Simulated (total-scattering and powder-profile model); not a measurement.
# Lines and peaks in the powder pattern of Fe₂CoO₄

Fe₂CoO₄, cubic, space group Fd3̄m (No. 227), a = 8.446 Å (computed by DFT). The scan is simulated, not measured: kinematic lines for Mo Kα₁ and Kα₂ radiation, an instrument's peak width, crystallites of 100 nm, a background and counting noise; each point is the mean of four steps.

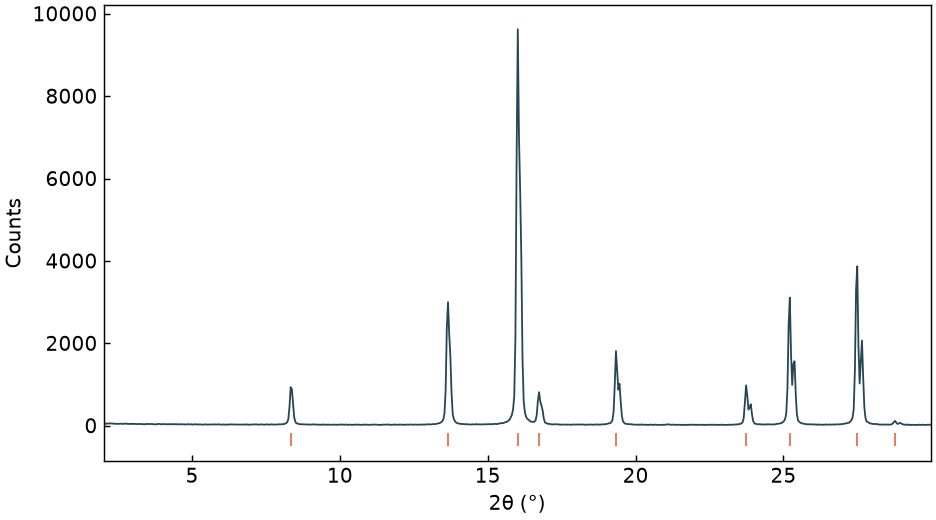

The ticks mark the lines that reach 0.4 % of the strongest; all eight that reach 3 % of the strongest form maxima of their own. The highest peak, at 16.01°, is (311) with d = 2.547 Å. Kα₂ sets a second peak of half the height beside each line, 0.17° higher for (440) at 27.5°, where the two part.
